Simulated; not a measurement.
Run report: Hf₃Te₂, single-point calculation (part 1 of 2)

The run: single-point calculation of Hf₃Te₂ (I4/mmm, 60 atoms in the cell). Method and program: DFT PBE, scalar-relativistic, plane waves, PAW, no spin polarisation.

The structure derives from a Materials Project entry.

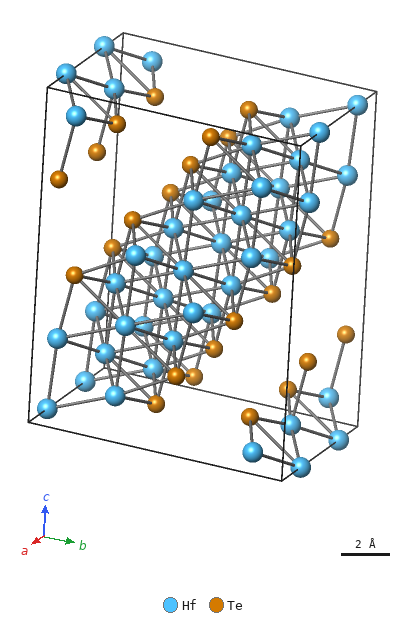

*The structure (ball-and-stick view of the cell of the calculation, seen slightly off an axis). An atom can appear more than once, as a periodic image.*

Input file:
```yaml
crystal:
  lattice:
    - [-7.367304, -7.367304, 1.0e-06]
    - [5.525478, -1.841826, -9.358436]
    - [9.20913, -5.525478, 9.358435]
  atoms:
    - { symbol: Hf, position: [0.848734, 0.289873, 0.105063] }
    - { symbol: Hf, position: [0.682068, 0.956539, 0.771731] }
    - { symbol: Hf, position: [0.515401, 0.623206, 0.438397] }
    - { symbol: Hf, position: [0.848734, 0.789873, 0.605063] }
    - { symbol: Hf, position: [0.682068, 0.456539, 0.271731] }
    - { symbol: Hf, position: [0.348734, 0.289873, 0.105063] }
    - { symbol: Hf, position: [0.182068, 0.956539, 0.771731] }
    - { symbol: Hf, position: [0.515401, 0.123206, 0.938397] }
    - { symbol: Hf, position: [0.348734, 0.789873, 0.605063] }
    - { symbol: Hf, position: [0.015401, 0.623206, 0.438397] }
    - { symbol: Hf, position: [0.182068, 0.456539, 0.271731] }
    - { symbol: Hf, position: [0.015401, 0.123206, 0.938397] }
    - { symbol: Hf, position: [0.984599, 0.876794, 0.061603] }
    - { symbol: Hf, position: [0.817932, 0.543461, 0.728269] }
    - { symbol: Hf, position: [0.984599, 0.376794, 0.561603] }
    - { symbol: Hf, position: [0.651266, 0.210127, 0.394937] }
    - { symbol: Hf, position: [0.484599, 0.876794, 0.061603] }
    - { symbol: Hf, position: [0.817932, 0.043461, 0.228269] }
    - { symbol: Hf, position: [0.651266, 0.710127, 0.894937] }
    - { symbol: Hf, position: [0.317932, 0.543461, 0.728269] }
    - { symbol: Hf, position: [0.151266, 0.210127, 0.394937] }
    - { symbol: Hf, position: [0.484599, 0.376794, 0.561603] }
    - { symbol: Hf, position: [0.317932, 0.043461, 0.228269] }
    - { symbol: Hf, position: [0.151266, 0.710127, 0.894937] }
    - { symbol: Hf, position: [0.916667, 0.833333, 0.833334] }
    - { symbol: Hf, position: [0.75, 0.5, 0.5] }
    - { symbol: Hf, position: [0.583333, 0.166667, 0.166666] }
    - { symbol: Hf, position: [0.916667, 0.333333, 0.333334] }
    - { symbol: Hf, position: [0.75, 0.0, 0.0] }
    - { symbol: Hf, position: [0.416667, 0.833333, 0.833334] }
    - { symbol: Hf, position: [0.25, 0.5, 0.5] }
    - { symbol: Hf, position: [0.583333, 0.666667, 0.666666] }
    - { symbol: Hf, position: [0.416667, 0.333333, 0.333334] }
    - { symbol: Hf, position: [0.083333, 0.166667, 0.166666] }
    - { symbol: Hf, position: [0.25, 0.0, 0.0] }
    - { symbol: Hf, position: [0.083333, 0.666667, 0.666666] }
    - { symbol: Te, position: [0.943747, 0.549977, 0.225011] }
    - { symbol: Te, position: [0.777081, 0.216643, 0.891679] }
    - { symbol: Te, position: [0.943747, 0.049977, 0.725011] }
    - { symbol: Te, position: [0.610414, 0.88331, 0.558345] }
    - { symbol: Te, position: [0.443747, 0.549977, 0.225011] }
    - { symbol: Te, position: [0.777081, 0.716643, 0.391679] }
    - { symbol: Te, position: [0.610414, 0.38331, 0.058345] }
    - { symbol: Te, position: [0.277081, 0.216643, 0.891679] }
    - { symbol: Te, position: [0.110414, 0.88331, 0.558345] }
    - { symbol: Te, position: [0.443747, 0.049977, 0.725011] }
    - { symbol: Te, position: [0.277081, 0.716643, 0.391679] }
    - { symbol: Te, position: [0.110414, 0.38331, 0.058345] }
    - { symbol: Te, position: [0.889586, 0.61669, 0.941655] }
    - { symbol: Te, position: [0.722919, 0.283357, 0.608321] }
    - { symbol: Te, position: [0.556253, 0.950023, 0.274989] }
    - { symbol: Te, position: [0.889586, 0.11669, 0.441655] }
    - { symbol: Te, position: [0.722919, 0.783357, 0.108321] }
    - { symbol: Te, position: [0.389586, 0.61669, 0.941655] }
    - { symbol: Te, position: [0.222919, 0.283357, 0.608321] }
    - { symbol: Te, position: [0.556253, 0.450023, 0.774989] }
    - { symbol: Te, position: [0.389586, 0.11669, 0.441655] }
    - { symbol: Te, position: [0.056253, 0.950023, 0.274989] }
    - { symbol: Te, position: [0.222919, 0.783357, 0.108321] }
    - { symbol: Te, position: [0.056253, 0.450023, 0.774989] }
basis:
  ecutwfc: 420
  fft_grid_basis: typed
kpoints:
  mp_grid: { grid: [1, 1, 1] }
hamiltonian:
  xc: pbe
  pseudopotentials: { kind: paw }
scf:
  occupations: { method: gaussian, width: 0.05 }
output:
  forces: true
  stress: false
  eigenvalues: true
  bader: false
  write_density: true
  volumetric_format: npy
```

Hardware: 8 threads of Arm Neoverse V2, 24 GiB of memory available, shared host.

Launch command:
```bash
dft run input.yaml --threads 8 --pin off --max-ram 16384MiB --backend cpu --events-out ev --progress --plain --runs-dir out
```

Log:
```
Warning: the atoms were moved onto the symmetric positions of the space group found under crystal.symmetry.tolerance 1.0e-5 (fractional; no operation is sought that the atoms, as they stand in a round, miss by more than twice it, and no atom is moved by as much as it), and the run uses the moved positions. Before a round's move an operation carried an atom to 2.20e-5 Å from where it should land, the largest such distance. Atom 0 (counting from 0) moved farthest, by 1.10e-5 Å; the longest move in fractions of the cell, of whichever atom, is 0.08 of the tolerance, in 1 round. To run the atoms as typed, lower crystal.symmetry.tolerance until the operations that they miss are no longer found, or set crystal.symmetry.detect: false (a key that needs symmetry detection or time reversal refuses this as the deck is read). The positions used, in the order of the run's atom list: position: [0.8487343333333334, 0.28987266666666667, 0.10506366666666667]; position: [0.6820676666666666, 0.9565393333333334, 0.7717303333333333]; position: [0.515401, 0.623206, 0.438397]; position: [0.8487343333333334, 0.7898726666666667, 0.6050636666666667]; position: [0.6820676666666666, 0.45653933333333335, 0.27173033333333335]; position: [0.3487343333333333, 0.28987266666666667, 0.10506366666666667]; position: [0.18206766666666668, 0.9565393333333334, 0.7717303333333333]; position: [0.515401, 0.123206, 0.938397]; position: [0.3487343333333333, 0.7898726666666667, 0.6050636666666667]; position: [0.015401, 0.623206, 0.438397]; position: [0.18206766666666668, 0.45653933333333335, 0.27173033333333335]; position: [0.015401, 0.123206, 0.938397]; position: [0.984599, 0.876794, 0.061603]; position: [0.8179323333333333, 0.5434606666666667, 0.7282696666666667]; position: [0.984599, 0.376794, 0.561603]; position: [0.6512656666666667, 0.21012733333333333, 0.39493633333333333]; position: [0.484599, 0.876794, 0.061603]; position: [0.8179323333333333, 0.043460666666666654, 0.22826966666666668]; position: [0.6512656666666667, 0.7101273333333333, 0.8949363333333333]; position: [0.3179323333333333, 0.5434606666666667, 0.7282696666666667]; position: [0.1512656666666667, 0.21012733333333333, 0.39493633333333333]; position: [0.484599, 0.376794, 0.561603]; position: [0.3179323333333333, 0.043460666666666654, 0.22826966666666668]; position: [0.1512656666666667, 0.7101273333333333, 0.8949363333333333]; position: [0.9166666666666666, 0.8333333333333334, 0.8333333333333334]; position: [0.75, 0.5, 0.5]; position: [0.5833333333333334, 0.16666666666666666, 0.16666666666666666]; position: [0.9166666666666666, 0.3333333333333333, 0.33333333333333337]; position: [0.75, 0.0, 0.0]; position: [0.41666666666666663, 0.8333333333333334, 0.8333333333333334]; position: [0.25, 0.5, 0.5]; position: [0.5833333333333334, 0.6666666666666666, 0.6666666666666666]; position: [0.41666666666666663, 0.3333333333333333, 0.33333333333333337]; position: [0.08333333333333334, 0.16666666666666666, 0.16666666666666666]; position: [0.25, 0.0, 0.0]; position: [0.08333333333333334, 0.6666666666666666, 0.6666666666666666]; position: [0.9437473333333334, 0.5499766666666667, 0.22501166666666664]; position: [0.7770806666666666, 0.21664333333333333, 0.8916783333333334]; position: [0.9437473333333334, 0.04997666666666669, 0.7250116666666666]; position: [0.610414, 0.88331, 0.558345]; position: [0.4437473333333334, 0.5499766666666667, 0.22501166666666664]; position: [0.7770806666666666, 0.7166433333333333, 0.3916783333333333]; position: [0.610414, 0.38331, 0.058345]; position: [0.27708066666666664, 0.21664333333333333, 0.8916783333333334]; position: [0.110414, 0.88331, 0.558345]; position: [0.4437473333333334, 0.04997666666666669, 0.7250116666666666]; position: [0.27708066666666664, 0.7166433333333333, 0.3916783333333333]; position: [0.110414, 0.38331, 0.058345]; position: [0.889586, 0.61669, 0.941655]; position: [0.7229193333333334, 0.28335666666666665, 0.6083216666666666]; position: [0.5562526666666666, 0.9500233333333333, 0.27498833333333333]; position: [0.889586, 0.11669, 0.441655]; position: [0.7229193333333334, 0.7833566666666666, 0.10832166666666669]; position: [0.389586, 0.61669, 0.941655]; position: [0.22291933333333333, 0.28335666666666665, 0.6083216666666666]; position: [0.5562526666666666, 0.45002333333333333, 0.7749883333333334]; position: [0.389586, 0.11669, 0.441655]; position: [0.056252666666666645, 0.9500233333333333, 0.27498833333333333]; position: [0.22291933333333333, 0.7833566666666666, 0.10832166666666669]; position: [0.056252666666666645, 0.45002333333333333, 0.7749883333333334];
Engine: dft, aarch64-unknown-linux-gnu
Pseudopotentials: kind: paw
Pseudopotential: Hf, paw, valence charge 26, recommended cutoff 420 eV (normal), Hf.paw
Pseudopotential: Te, paw, valence charge 16, recommended cutoff 420 eV (normal), Te.paw
Functional definition: PBE
  parameter kappa = 0.804
  parameter beta = 0.06672455060314922
  exchange = pbe_x(kappa = kappa, mu = beta*pi^2/3)
  correlation = pbe_c(beta = beta)
Crystal: 60 atoms, lattice volume = 1523.848 Å³
Basis set: ecut = 420 eV, 29829 PW (Γ), exchange–correlation on 144×150×192 points (8 copies of the dense FFT grid, shifted against one another)
Bands: 792, of which v1, the nominal top of the filled ones, is band 660 counted from 1 (659 counted from 0)
Symmetry: 24 space group operations
Space group: I4/mmm (ITA 139), of the structure as read, at distance tolerance 1.2e-4 Å
k-points: 1
Non-local potential: Hf, projectors of the file, l = 0: 3, l = 1: 2, l = 2: 2, l = 3: 3
Non-local potential: Te, projectors of the file, l = 0: 2, l = 1: 2, l = 2: 2, l = 3: 2
PAW form: soft (Blöchl's): semilocal exchange-correlation on the pseudo side does not see the compensation charge
PAW one-centre angular grid: Hf, 590 points (default); XC on 64 Gauss nodes
PAW one-centre angular grid: Te, 590 points (default); XC on 64 Gauss nodes
Initial density: superposition of atomic densities (neutral atoms: chi_scale 0, normalization atom), corrected by the library's trained network
Initial wavefunctions: pseudopotential atomic-orbital guess
Functional: x = pbe(κ = 0.804, μ = 0.2195149727645171), c = pbe(β = 0.06672455060314922)
SCF iter   1: F=—  HF=-733524.582416 eV  |F-HF|=—  |Δ(HF+E_count)|=         —  Δρ=5.44e-3  dr2=2.06e0  ethr=1.77e-3  ⟨swp⟩=6.0  Hψ=2789  notcnv=0
preconditioner: auto → LDOS  [metal: Δε(μ)=0.026 eV  Ē_g=16.518 eV  σ=0.050 eV  W_gap=0.28  n_scr=484 (ndim 8)  ℏωp=30.2 eV  f_vac=0.073  D(μ)=86.23/eV (n_scr^D=866)  β→1.0]
SCF iter   2: F=—  HF=-733524.408273 eV  |F-HF|=—  |Δ(HF+E_count)|=   1.74e-1  Δρ=3.11e-3  dr2=4.18e-1  ethr=1.56e-4  ⟨swp⟩=2.0  Hψ=1001  notcnv=0  defer=124
SCF iter   3: F=—  HF=-733524.378058 eV  |F-HF|=—  |Δ(HF+E_count)|=   3.02e-2  Δρ=1.36e-3  dr2=1.09e-1  ethr=3.17e-5  ⟨swp⟩=2.0  Hψ=1300  notcnv=0  defer=97
automatic band count: iteration 3 solves 765 bands in place of 792: the levels show a gap, and the empty bands left out lie too high to hold charge; the band table lists the bands solved (type scf.n_extra_bands for more)
SCF iter   4: F=—  HF=-733524.361292 eV  |F-HF|=—  |Δ(HF+E_count)|=   1.68e-2  Δρ=3.98e-4  dr2=5.93e-3  ethr=8.24e-6  ⟨swp⟩=2.0  Hψ=1292  notcnv=0  defer=97
SCF iter   5: F=—  HF=-733524.360633 eV  |F-HF|=—  |Δ(HF+E_count)|=   6.59e-4  Δρ=1.86e-4  dr2=6.91e-4  ethr=4.49e-7  ⟨swp⟩=2.0  Hψ=1292  notcnv=0  defer=97
SCF iter   6: F=—  HF=-733524.359696 eV  |F-HF|=—  |Δ(HF+E_count)|=   9.37e-4  Δρ=7.94e-5  dr2=1.25e-4  ethr=5.24e-8  ⟨swp⟩=2.0  Hψ=1306  notcnv=0  defer=97
SCF iter   7: F=—  HF=-733524.359665 eV  |F-HF|=—  |Δ(HF+E_count)|=   3.07e-5  Δρ=3.60e-5  dr2=2.47e-5  ethr=9.50e-9  ⟨swp⟩=2.0  Hψ=1305  notcnv=0  defer=97
SCF iter   8: F=—  HF=-733524.362623 eV  |F-HF|=—  |Δ(HF+E_count)|=   2.96e-3  Δρ=1.20e-5  dr2=2.15e-6  ethr=1.87e-9  ⟨swp⟩=2.0  Hψ=1199  notcnv=0  defer=97
SCF iter   9: F=—  HF=-733524.362623 eV  |F-HF|=—  |Δ(HF+E_count)|=   5.42e-7  Δρ=3.27e-6  dr2=1.40e-7  ethr=1.63e-10  ⟨swp⟩=3.0  Hψ=1330  notcnv=0  defer=97
SCF iter  10: F=-733524.362623 eV  HF=-733524.362623 eV  |F-HF|=1.09e-8  |Δ(HF+E_count)|=   1.57e-8  Δρ=1.10e-6  dr2=1.29e-8  ethr=7.58e-12  ⟨swp⟩=10.0  Hψ=3554  notcnv=0
SCF 1 converged in 10 iterations: F = -733524.362623 eV  dr2 = 1.29e-8
  greatest PAW one-centre occupation: 0.998 electrons in one spin orbital (limit 2), on the Hf atom at site 35 (counted from 0), in its partial waves of l = 0
```

Cost: the run behind this (60 atoms in its input) took 24 s on 8 threads of Arm Neoverse V2. The machine was shared with other jobs. The program was a development build.
